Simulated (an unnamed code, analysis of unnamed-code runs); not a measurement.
## Na_Zn (−1) in a 64-atom cell of ZnS (F-43m)

How does the lattice of ZnS (F-43m) respond to Na_Zn at charge −1, and which states lie at the filling edge? The model is a cell of 64 host atoms with 1 Zn taken out and 1 Na put in.

Program: the unnamed code. Level of theory: plane-wave PAW DFT, PBE; relaxation and single points of a defect supercell at fixed charge in a uniform background. Results are calculated unless marked as measured.

### Step 1. The starting structure

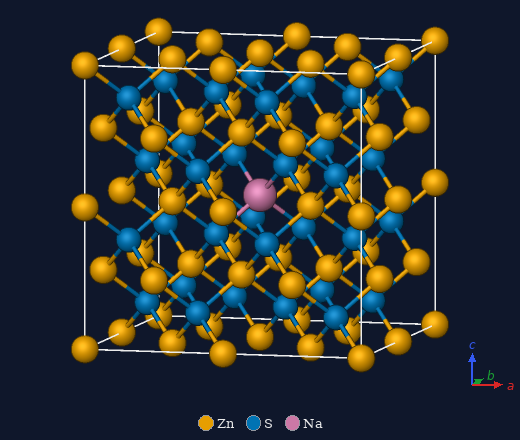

The starting structure, seen slightly off an axis (zinc orange, sulfur blue, sodium pink). Bonds to atoms that aren't drawn are left out. Some periodic images of atoms are drawn too.

The cell holds 64 atoms: 31 Zn, 32 S and 1 Na. Its edges and angles: a = 10.887 Å, b = 10.887 Å, c = 10.887 Å, α = 90.0°, β = 90.0°, γ = 90.0°. It derives from ZnS (space group F-43m). Nearest the centre at fractional (0.500, 0.500, 0.500): Na57 at 0.00 Å, S31 at 2.36 Å, S53 at 2.36 Å, S8 at 2.36 Å, S46 at 2.36 Å, Zn50 at 3.85 Å, Zn28 at 3.85 Å, Zn12 at 3.85 Å. The cell carries charge −1.

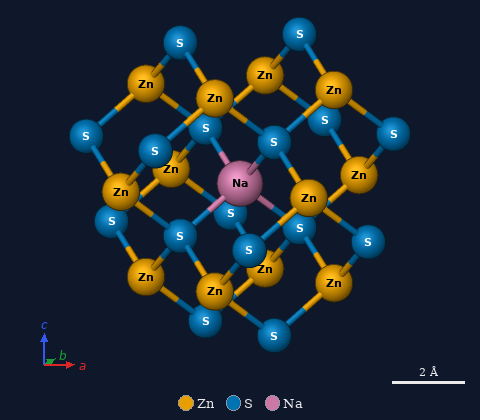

The atoms within 5 Å of the centre.

As a file:

```xyz
64
Lattice="10.8871 0.0000 0.0000 0.0000 0.0000 -10.8871 0.0000 10.8871 0.0000" Properties=species:S:1:pos:R:3 pbc="T T T"
Zn    0.0000    0.0000    0.0000
Zn    0.0000    2.7218   -2.7218
Zn    2.7218    2.7218    0.0000
Zn    2.7218    0.0000   -2.7218
S     1.3609    4.0826   -1.3609
S     1.3609    1.3609   -4.0826
S     4.0826    1.3609   -1.3609
S     4.0826    4.0826   -4.0826
Zn    0.0000    5.4435    0.0000
Zn    0.0000    8.1653   -2.7218
Zn    2.7218    8.1653    0.0000
Zn    2.7218    5.4435   -2.7218
S     1.3609    9.5262   -1.3609
S     1.3609    6.8044   -4.0826
S     4.0826    6.8044   -1.3609
S     4.0826    9.5262   -4.0826
Zn    0.0000    0.0000   -5.4435
Zn    0.0000    2.7218   -8.1653
Zn    2.7218    2.7218   -5.4435
Zn    2.7218    0.0000   -8.1653
S     1.3609    4.0826   -6.8044
S     1.3609    1.3609   -9.5262
S     4.0826    1.3609   -6.8044
S     4.0826    4.0826   -9.5262
Zn    0.0000    5.4435   -5.4435
Zn    0.0000    8.1653   -8.1653
Zn    2.7218    8.1653   -5.4435
Zn    2.7218    5.4435   -8.1653
S     1.3609    9.5262   -6.8044
S     1.3609    6.8044   -9.5262
S     4.0826    6.8044   -6.8044
S     4.0826    9.5262   -9.5262
Zn    5.4435    0.0000    0.0000
Zn    5.4435    2.7218   -2.7218
Zn    8.1653    2.7218    0.0000
Zn    8.1653    0.0000   -2.7218
S     6.8044    4.0826   -1.3609
S     6.8044    1.3609   -4.0826
S     9.5262    1.3609   -1.3609
S     9.5262    4.0826   -4.0826
Zn    5.4435    5.4435    0.0000
Zn    5.4435    8.1653   -2.7218
Zn    8.1653    8.1653    0.0000
Zn    8.1653    5.4435   -2.7218
S     6.8044    9.5262   -1.3609
S     6.8044    6.8044   -4.0826
S     9.5262    6.8044   -1.3609
S     9.5262    9.5262   -4.0826
Zn    5.4435    0.0000   -5.4435
Zn    5.4435    2.7218   -8.1653
Zn    8.1653    2.7218   -5.4435
Zn    8.1653    0.0000   -8.1653
S     6.8044    4.0826   -6.8044
S     6.8044    1.3609   -9.5262
S     9.5262    1.3609   -6.8044
S     9.5262    4.0826   -9.5262
Na    5.4435    5.4435   -5.4435
Zn    5.4435    8.1653   -8.1653
Zn    8.1653    8.1653   -5.4435
Zn    8.1653    5.4435   -8.1653
S     6.8044    9.5262   -6.8044
S     6.8044    6.8044   -9.5262
S     9.5262    6.8044   -6.8044
S     9.5262    9.5262   -9.5262
```

The host's dielectric constants go in as inputs: 5.95 for the electrons alone, 9.38 with the ions, from a response run on this crystal (DFPT, PBE) at that run's own cell.

The cell's shortest repeat is 10.9 Å.

### Step 2. Geometry, PBE

Each atom starts 0.05 Å or so off its site in a random direction: a symmetric start keeps its symmetry, and would miss off-centre moves and Jahn–Teller distortions. Forces are taken at the zone centre alone. The cell holds 1 electron more than the neutral one, with a uniform background that keeps it neutral on the whole.

File qm1.relax_smeared/input.yaml:

```yaml
crystal:
  lattice:
    - [5.44352642, 0.0, 0.0]
    - [0.0, 0.0, -5.44352642]
    - [0.0, 5.44352642, 0.0]
  atoms:
    - { symbol: Zn, position: [0.0, 0.0, 0.0] }
    - { symbol: Zn, position: [0.0, 0.5, 0.5] }
    - { symbol: Zn, position: [0.5, 0.0, 0.5] }
    - { symbol: Zn, position: [0.5, 0.5, 0.0] }
    - { symbol: S, position: [0.25, 0.25, 0.75] }
    - { symbol: S, position: [0.25, 0.75, 0.25] }
    - { symbol: S, position: [0.75, 0.25, 0.25] }
    - { symbol: S, position: [0.75, 0.75, 0.75] }
  supercell: [2, 2, 2]
  defects: [{ substitution: { at: 56, symbol: Na } }]
total_charge: -1
basis:
  ecutwfc: 420
  xc_grid: 2
hamiltonian:
  xc: pbe
kpoints:
  mp_grid: { grid: [1, 1, 1] }
scf:
  occupations: { method: fermi_dirac, width: 0.01 }
  max_iter: 100
output:
  forces: true
  charged_corrections: { epsilon: 5.95, static_epsilon: 9.38 }
relax:
  f_tol: 0.01
  max_steps: 80
  random_displacement: { amplitude: 0.05, seed: 1722 }
checkpoint:
  write: "../qm1.relax_smeared.run"
  compress: false
  write_wavefunctions: true
  write_every: 100000
```

The run is started by

```console
$ dft run input.yaml --threads 4 --pin off --max-ram 14131MiB --backend cpu --events-out ev --progress --plain --runs-dir out
```

Numbers of over 12 decimals in the logs are rounded to 6 here.

Output:

```text
[... repeated set-up lines and file paths are left out, and long positions are rounded to six places ...]
Engine: dft, aarch64-unknown-linux-gnu
Pseudopotentials: kind: paw
Pseudopotential: Zn, paw, valence charge 12, recommended cutoff 420 eV (normal), Zn.paw
Pseudopotential: S, paw, valence charge 6, recommended cutoff 420 eV (normal), S.paw
Pseudopotential: Na, paw, valence charge 9, recommended cutoff 420 eV (normal), Na.paw
Functional definition: PBE
  parameter kappa = 0.804
  parameter beta = 0.066725
  exchange = pbe_x(kappa = kappa, mu = beta*pi^2/3)
  correlation = pbe_c(beta = beta)
Crystal: 64 atoms, lattice volume = 1290.420 Å³
Basis set: ecut = 420 eV, 25269 PW (Γ), exchange–correlation on 150×150×150 points (8 copies of the dense FFT grid, shifted against one another)
Bands: 351, of which v1, the nominal top of the filled ones, is band 287 counted from 1 (286 counted from 0)
Symmetry: 1 space group operations
k-points: 1
Non-local potential: Zn, projectors of the file, l = 0: 2, l = 1: 2, l = 2: 3, l = 3: 1
Non-local potential: S, projectors of the file, l = 0: 2, l = 1: 2, l = 2: 2
Non-local potential: Na, projectors of the file, l = 0: 3, l = 1: 2, l = 2: 1
PAW form: soft (Blöchl's): semilocal exchange-correlation on the pseudo side does not see the compensation charge
PAW one-centre angular grid: Zn, 590 points (default); XC on 64 Gauss nodes
PAW one-centre angular grid: S, 110 points (default); XC on 64 Gauss nodes
PAW one-centre angular grid: Na, 110 points (default); XC on 64 Gauss nodes
Initial density: superposition of atomic densities (neutral atoms scaled as one to the charged cell's electrons: chi_scale 0, normalization atom), corrected by the library's trained network
Initial wavefunctions: pseudopotential atomic-orbital guess
Functional: x = pbe(κ = 0.804, μ = 0.219515), c = pbe(β = 0.066725)
SCF iter   1: F=—  HF=-133285.633285 eV  |F-HF|=—  |Δ(HF+E_count)|=         —  Δρ=7.61e-3  dr2=5.35e-1  ethr=1.77e-3  ⟨swp⟩=6.0  Hψ=1496  notcnv=0  defer=22
preconditioner: auto → Resta (q_TF=auto, 2.384 Å⁻¹)  ε∞=6.4  [insulator: Δε(μ)=1.977 eV  Ē_g=10.658 eV  σ=0.010 eV  W_gap=1.00  n_scr=304 (ndim 8)  ℏωp=24.7 eV  f_vac=0.032  D(μ)=0.00/eV (n_scr^D=0)  ε∞_Penn≈6.4]
SCF iter   2: F=—  HF=-133285.471871 eV  |F-HF|=—  |Δ(HF+E_count)|=   1.61e-1  Δρ=9.58e-4  dr2=1.07e-2  ethr=9.33e-5  ⟨swp⟩=3.0  Hψ=667  notcnv=0  defer=56
SCF iter   3: F=—  HF=-133285.444812 eV  |F-HF|=—  |Δ(HF+E_count)|=   2.71e-2  Δρ=1.07e-3  dr2=1.77e-2  ethr=1.87e-6  ⟨swp⟩=2.0  Hψ=589  notcnv=0  defer=56
SCF iter   4: F=—  HF=-133285.441403 eV  |F-HF|=—  |Δ(HF+E_count)|=   3.41e-3  Δρ=2.65e-4  dr2=1.67e-3  ethr=1.87e-6  ⟨swp⟩=2.0  Hψ=554  notcnv=0  defer=56
SCF iter   5: F=—  HF=-133285.442007 eV  |F-HF|=—  |Δ(HF+E_count)|=   6.03e-4  Δρ=1.07e-4  dr2=1.76e-4  ethr=2.91e-7  ⟨swp⟩=2.0  Hψ=582  notcnv=0  defer=56
SCF iter   6: F=—  HF=-133285.442045 eV  |F-HF|=—  |Δ(HF+E_count)|=   3.80e-5  Δρ=5.94e-5  dr2=3.74e-5  ethr=3.07e-8  ⟨swp⟩=2.0  Hψ=582  notcnv=0  defer=56
SCF iter   7: F=—  HF=-133285.442031 eV  |F-HF|=—  |Δ(HF+E_count)|=   1.40e-5  Δρ=1.86e-5  dr2=7.84e-6  ethr=6.52e-9  ⟨swp⟩=2.0  Hψ=546  notcnv=0  defer=56
SCF iter   8: F=-133285.442037 eV  HF=-133285.442037 eV  |F-HF|=2.41e-7  |Δ(HF+E_count)|=   5.76e-6  Δρ=6.35e-6  dr2=6.71e-7  ethr=4.36e-10  ⟨swp⟩=4.0  Hψ=1180  notcnv=0
SCF 1 converged in 8 iterations: F = -133285.442037 eV  dr2 = 6.71e-7
  greatest PAW one-centre occupation: 1.000 electrons in one spin orbital (limit 2), on the Na atom at site 56 (counted from 0), in its partial waves of l = 0
relax step   1: F+E_penalty+E_count = -133285.44203680 eV  Δ(F+E_penalty+E_count) = +0.000e0 eV  max|allowed force component| = 1.444e0 eV/Å  Δτ_max = 0.0000 Å  (8 SCF iters, dr2 threshold 2.50e-6 eV, accepted)
[... the SCF cycles and remarks between the steps are left out from here to the last step ...]
relax step   2: F+E_penalty+E_count = -133286.39159766 eV  Δ(F+E_penalty+E_count) = -9.496e-1 eV  max|allowed force component| = 5.853e-1 eV/Å  Δτ_max = 0.1329 Å  (5 SCF iters, dr2 threshold 1.00e-4 eV, accepted)
relax step   3: F+E_penalty+E_count = -133286.67358010 eV  Δ(F+E_penalty+E_count) = -2.820e-1 eV  max|allowed force component| = 3.920e-2 eV/Å  Δτ_max = 0.1091 Å  (6 SCF iters, dr2 threshold 2.14e-5 eV, accepted)
SCF iter   1: F=—  HF=-133286.677060 eV  |F-HF|=—  |Δ(HF+E_count)|=         —  Δρ=4.85e-4  dr2=1.58e-3  ethr=2.93e-6  ⟨swp⟩=6.0  Hψ=1060  notcnv=0  defer=56
SCF iter   2: F=—  HF=-133286.676765 eV  |F-HF|=—  |Δ(HF+E_count)|=   2.96e-4  Δρ=2.49e-4  dr2=4.33e-4  ethr=2.76e-7  ⟨swp⟩=2.0  Hψ=406  notcnv=0  defer=56
SCF iter   3: F=—  HF=-133286.676698 eV  |F-HF|=—  |Δ(HF+E_count)|=   6.70e-5  Δρ=5.70e-5  dr2=3.62e-5  ethr=7.54e-8  ⟨swp⟩=2.0  Hψ=581  notcnv=0  defer=56
SCF iter   4: F=—  HF=-133286.676432 eV  |F-HF|=—  |Δ(HF+E_count)|=   2.66e-4  Δρ=3.45e-5  dr2=1.36e-5  ethr=6.31e-9  ⟨swp⟩=2.0  Hψ=546  notcnv=0  defer=56
SCF iter   5: F=—  HF=-133286.676428 eV  |F-HF|=—  |Δ(HF+E_count)|=   3.98e-6  Δρ=1.45e-5  dr2=2.96e-6  ethr=2.37e-9  ⟨swp⟩=2.0  Hψ=546  notcnv=0  defer=56
SCF iter   6: F=—  HF=-133286.676428 eV  |F-HF|=—  |Δ(HF+E_count)|=   5.07e-7  Δρ=3.85e-6  dr2=3.01e-7  ethr=5.16e-10  ⟨swp⟩=2.0  Hψ=581  notcnv=0  defer=56
SCF iter   7: F=-133286.676428 eV  HF=-133286.676428 eV  |F-HF|=6.20e-8  |Δ(HF+E_count)|=   3.39e-8  Δρ=2.07e-6  dr2=4.12e-8  ethr=1.74e-11  ⟨swp⟩=4.0  Hψ=1182  notcnv=0
SCF 4 converged in 7 iterations: F = -133286.676428 eV  dr2 = 4.12e-8
relax step   4: F+E_penalty+E_count = -133286.67642753 eV  Δ(F+E_penalty+E_count) = -2.847e-3 eV  max|allowed force component| = 2.358e-3 eV/Å  Δτ_max = 0.0118 Å  (7 SCF iters, accepted)
NSCF: frozen V_eff on 1 k-points
the band table was solved once a step of the walk had ended and its energy, with any forces and stress, was formed, with the checks that follow a solve (1367 applications of the Hamiltonian). They found nothing against the state; [...]
SCF converged after 7 iterations
Free energy (F): -133286.676428 eV
Harris-Foulkes:  -133286.676428 eV  (|F-HF|=6.20e-8)
Internal energy: -133286.676428 eV  (E = F + TS)
E sigma→0 (E₀):  -133286.676428 eV
Fermi energy:    6.532419 eV
--- Per-component energies (eV) ---
  E_band       = -165.553194
  E_kinetic    = 7628.361529
  E_local      = -65415.362240  (includes V_loc(G=0)·N_el)
  E_nonlocal   = 20077.121795
  E_hartree    = 27273.960650
  E_xc         = -7408.829823
  E_vxc        = -4471.627007  (∫ρ·V_xc dr)
  E_paw        = -76156.796423  (= ΣΔE_a)
  E_vpaw       = -12531.991093  (= ΣTr[D̂ρ^β])
  E_aug_tail   = -0.010872  (compensation charges beyond the density's cutoff)
  E_ewald      = -39285.121042
  E_smearing   = -0.000000  (= −TS)
  E_closure    = -0.000000  (closes the sum)
  E_deformation_potential = -11.579699  (in the stress; not in F)
  Σ components = -133286.676428   (vs F -133286.676428, Δ=0.00e0)
--- Forces (eV/Å), atoms counted from 1 ---
  atom   1  Zn    -0.00059489    -0.00074793     0.00051358
  atom   2  Zn    -0.00062677     0.00132449    -0.00235724
  [... 5 atoms left out ...]
  atom   8  S      0.00061619     0.00049538    -0.00076774
  [... 3 atoms left out ...]
  atom  12  Zn    -0.00058128     0.00005489    -0.00120655
  [... 6 atoms left out ...]
  atom  19  Zn     0.00100899     0.00112179    -0.00115094
  [... 11 atoms left out ...]
  atom  31  S      0.00146989    -0.00016211    -0.00054905
  [... 2 atoms left out ...]
  atom  34  Zn     0.00118437     0.00036108    -0.00104548
  [... 7 atoms left out ...]
  atom  42  Zn     0.00041695    -0.00035170    -0.00105999
  [... 1 atom left out ...]
  atom  44  Zn    -0.00033227    -0.00001871    -0.00194391
  [... 1 atom left out ...]
  atom  46  S     -0.00030184    -0.00155162     0.00028374
  [... 6 atoms left out ...]
  atom  53  S     -0.00180072     0.00120494     0.00086833
  [... 3 atoms left out ...]
  atom  57  Na    -0.00195506     0.00147710     0.00075529
  [... 7 atoms left out ...]
  max |Σ_I F_I| component: 3.76e-5 eV/Å
--- Charged-cell corrections in eV (Makov–Payne, q = -1.000 e, ε = 9.380) ---
  F (periodic)     = -133286.676428  (uncorrected; the corrections below are reported, never added to it)
  E_corr1          = +0.200038  (monopole, q²α_M/2εL)
  F Makov-Payne    = -133286.476389  (F + E_corr1; no measured alignment; for a localised charge, not one spread in a band: unchecked)
  no potential alignment in this run, which stands beside a crystal: run the host's input off dft write-host-input, and read the two finished runs by dft place-levels (neither reads a slab, a wire or a sheet, whose cell leaves a vacuum)
--- Band table (eV) ---
  k-point 0: bands = ["-44.2788", "-16.2229", "-16.2228", "-16.2226", [... 343 left out ...] "12.1700", "12.3311", "12.3312", "12.3312"]
--- Relaxed structure (4 steps of the walk, 4 accepted, 0 SCFs on fresh bases) ---
  F+E_penalty+E_count = -133286.67642753 eV   max|allowed force component| = 2.358e-3 eV/Å
  atoms:
    - { symbol: Zn, position: [0.000160, -0.000331, -0.000199] }
    - { symbol: Zn, position: [-1.2165522777785115e-5, 0.249746, 0.249891] }
    [... 5 atoms left out ...]
    - { symbol: S, position: [0.363634, 0.363165, 0.363256] }
    [... 3 atoms left out ...]
    - { symbol: Zn, position: [0.248583, 0.248073, 0.497465] }
    [... 6 atoms left out ...]
    - { symbol: Zn, position: [0.248490, 0.497283, 0.248131] }
    [... 11 atoms left out ...]
    - { symbol: S, position: [0.363658, 0.636108, 0.636185] }
    [... 2 atoms left out ...]
    - { symbol: Zn, position: [0.497743, 0.248020, 0.248143] }
    [... 7 atoms left out ...]
    - { symbol: Zn, position: [0.502467, 0.248079, 0.751399] }
    [... 1 atom left out ...]
    - { symbol: Zn, position: [0.751757, 0.248022, 0.502161] }
    [... 1 atom left out ...]
    - { symbol: S, position: [0.636654, 0.363163, 0.636311] }
    [... 6 atoms left out ...]
    - { symbol: S, position: [0.636835, 0.636348, 0.363092] }
    [... 3 atoms left out ...]
    - { symbol: Na, position: [0.500380, 0.499766, 0.499562] }
    [... 7 atoms left out ...]
```

Elapsed: 40 s, on 4 threads of Arm Neoverse V2, shared host; peak memory 1.6 GiB; 2.5 min of CPU time.

The steps of the relaxation:

| step | energy less that of the first step (eV) | largest force component (eV/Å) |
| --- | --- | --- |
| 1 | 0.0000 | 1.4444 |
| 2 | -0.9496 | 0.5853 |
| 3 | -1.2315 | 0.0392 |
| 4 | -1.2344 | 0.0024 |

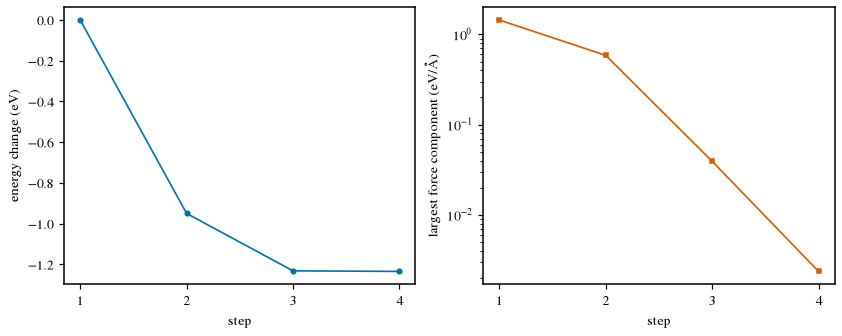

Energy and largest force along the relaxation.

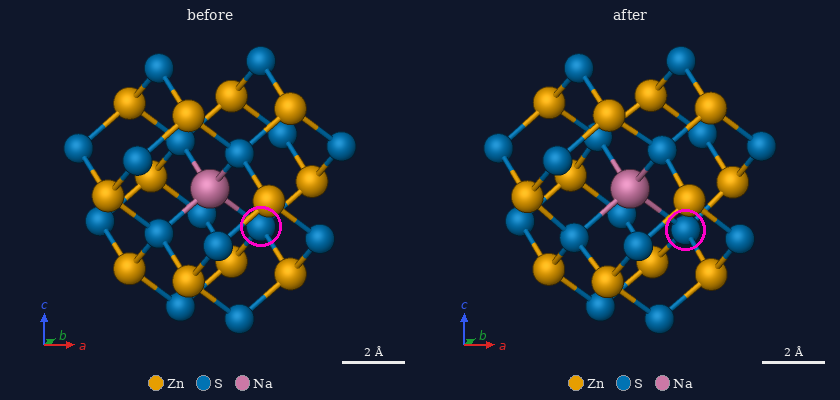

Before and after: the atoms that start within 5 Å of the centre. S53, which moves most, is ringed if it is among them.

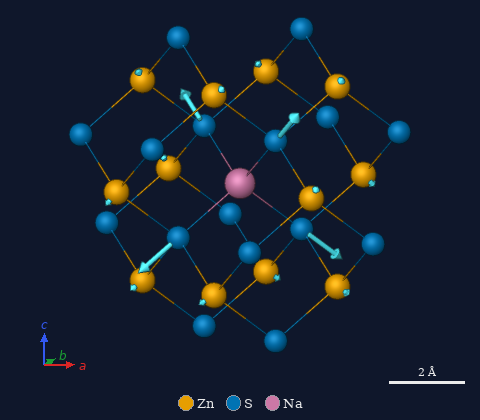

Displacements in the relaxation from the typed sites near the centre, exaggerated, the mean shift taken out; the longest in the cell stands for 0.22 Å.

The atoms that moved most (Å, from the sites as typed, ahead of the random displacement, the mean shift of all atoms taken out):

```
atom      dx      dy      dz  length
 S53   0.127  -0.127  -0.127   0.220
 S46   0.125   0.126   0.125   0.217
  S8  -0.125  -0.125   0.125   0.217
 S31  -0.125   0.124  -0.124   0.216
Zn34  -0.026  -0.018   0.018   0.036
Zn19  -0.018  -0.018   0.026   0.036
Zn44   0.017   0.026   0.018   0.036
Zn60   0.018  -0.025  -0.018   0.036
```

The largest force component ends at 0.0024 eV/Å, within the tolerance of 0.01 eV/Å. The energy fell by 1.23 eV, counted from the randomly displaced start.

Neighbours of Na57 at the end:

| atom | distance (Å) |
| --- | --- |
| S53 | 2.574 |
| S46 | 2.575 |
| S8 | 2.575 |
| S31 | 2.575 |
| Zn51 | 3.872 |
| Zn50 | 3.872 |
| Zn60 | 3.873 |
| Zn44 | 3.873 |
| Zn34 | 3.874 |
| Zn59 | 3.874 |
| Zn58 | 3.875 |
| Zn19 | 3.875 |
| Zn28 | 3.875 |
| Zn12 | 3.876 |
| Zn42 | 3.876 |
| Zn27 | 3.877 |

[end of part 1 of 2]

[Logs are printed without paths, hosts, clocks, repeated set-up lines and the standing remarks that a program may print on its own settings, such as how far it seeks lower states.]

[Hosts, paths, dates, database ids (printed as entryN), source tags and the programs' standing remarks are cut or masked in the printed files.]

[A defect's name tells the site on which it was built; relaxed atoms can leave that site.]

[For some hosts the program warned that the k-mesh of the response run may be too coarse for force constants and the static dielectric constant; such warnings are not shown here.]
